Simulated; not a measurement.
**Run report: CO, geometry relaxation**

- system: CO
- method: RKS PBE0-D4/def2-TZVP

Figures and captions count atoms from 1; the log counts them from 0 in places.

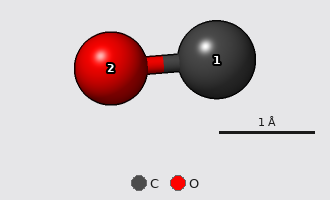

Figure 1. The input geometry (ball-and-stick view, seen at a tilt; atoms are numbered from 1 in the order of the input). Bond lengths as drawn: C–O 1.12 Å.

## The input
```yaml
crystal:
  periodic: [false, false, false]
  atoms:
    - {symbol: C, position_ang: [-0.429818, 0.185871, -1.667033]}
    - {symbol: O, position_ang: [0.586901, -0.252872, -1.856211]}
basis:
  gaussian: {orbitals: def2-TZVP}
hamiltonian: {xc: pbe0, dispersion: d4}
relax: {f_tol: 0.005, max_steps: 200}
```

Hardware: 2 threads of Arm Neoverse V1, 23 GiB of memory available, shared host.

Launched with:
```bash
dft run in.yaml --threads 2 --pin off --events-out ev --progress --plain --max-ram 5222MiB
```

## Output
```
Functional definition: PBE0
  name "PBE0"
  cite "Adamo & Barone, J. Chem. Phys. 110, 6158 (1999) doi:10.1063/1.478522"
  cite "Perdew, Burke & Ernzerhof, Phys. Rev. Lett. 77, 3865 (1996) doi:10.1103/PhysRevLett.77.3865"
  parent pbe
  parameter a = 0.25
  parameter kappa = 0.804
  parameter beta = 0.06672455060314922
  exchange = (1 - a)*pbe_x(kappa = kappa, mu = beta*pi^2/3) + a*exact_x
  correlation = pbe_c(beta = beta)
331 factors; their error is unknown
mean field evaluation 1: about -3079.5649 eV, gradient 3.3e1 eV
mean field evaluation 2: about -3075.8171 eV, gradient 5.7e1 eV
mean field evaluation 4: about -3081.1593 eV, gradient 6.3e-1 eV
mean field evaluation 8: about -3081.1718 eV, gradient 1.5e-1 eV
mean field -3081.17184466 eV, -113.2309767981 hartree, gradient 2.3e-5 eV, S^2 0.000000; 0 other end points of the search recorded, 0 dependent functions left out
the calculation of the forces begins
reference -3081.17186061 eV, -113.2309773842 hartree; 7, 7 occupied and 55, 55 virtual orbitals, 331 factors
relax step   1: F+E_penalty+E_count = -3081.18044427 eV  Δ(F+E_penalty+E_count) = +0.000e0 eV  max|allowed force component| = 2.290e-4 eV/Å  Δτ_max = 0.0000 Å  (23 SCF iters, accepted)
Total energy: -3081.18046022 eV, -113.2312934138 hartree
Atom 0 at    -0.429818     0.185871    -1.667033 Å, force     0.000229    -0.000099    -0.000043 eV/Å
Atom 1 at     0.586901    -0.252872    -1.856211 Å, force    -0.000229     0.000099     0.000043 eV/Å
Dipole moment:     0.024069    -0.010387    -0.004478 e Å
```

## Summary

```csv
quantity,value
outcome,converged
total energy,−3081.1805 eV
mean-field energy,−3081.1719 eV
dispersion energy,−0.0086 eV
SCF solution under orbital rotations,stable
largest force (length of the vector),under 0.001 eV/Å
dipole moment,0.13 D
peak memory,0.26 GiB
```

## Notes

The input already met the tolerances, so nothing moved. 

The PBE0-D4/def2-TZVP relaxation behind this (2 atoms in its input) took 0.3 s on 2 threads of Arm Neoverse V1. The machine was shared, so the time is rough. The program was a development build.
